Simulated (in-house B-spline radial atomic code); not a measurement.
System: the As⁸⁺ ion, configuration [Ar] 3d7 (open shells shared over both j by 2j + 1). All numbers are computed, not measured: Dirac-Hartree-Fock, average of configuration, Fermi nucleus, basis-set limit (an in-house B-spline radial code). One electron is taken from each of the shells shown in turn, and the ion is relaxed; bars are coloured by l. Wanted, and plotted below: the relaxation energy, Koopmans' value −ε less the difference of self-consistent energies.

Among the shells shown the largest bar is that of 1s. 1s: −ε = 12.13 keV, relaxed 12.09 keV, relaxation 41.8 eV; 2s: −ε = 1750 eV, relaxed 1733 eV, relaxation 17.1 eV; 2p1/2: −ε = 1576 eV, relaxed 1557 eV, relaxation 19.2 eV; 2p3/2: −ε = 1539 eV, relaxed 1521 eV, relaxation 18.8 eV; 3s: −ε = 386.7 eV, relaxed 383.9 eV, relaxation 2.83 eV; 3p1/2: −ε = 325.1 eV, relaxed 322.2 eV, relaxation 2.89 eV; 3p3/2: −ε = 319.3 eV, relaxed 316.6 eV, relaxation 2.78 eV.

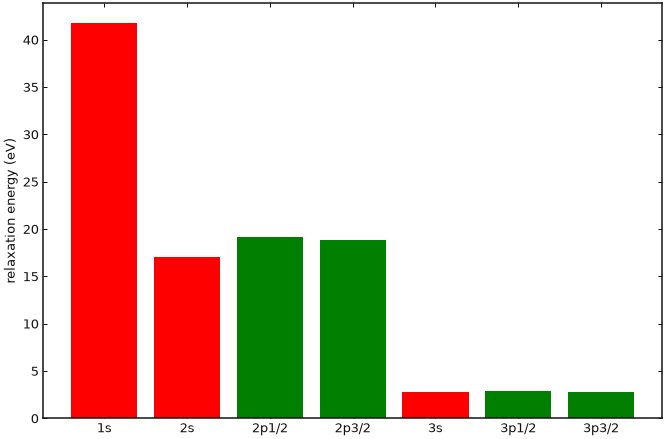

Time and hardware: 8 timed runs behind this took 0.74 to 1.1 s of wall time each (median 0.78 s), on one thread (processor not recorded).
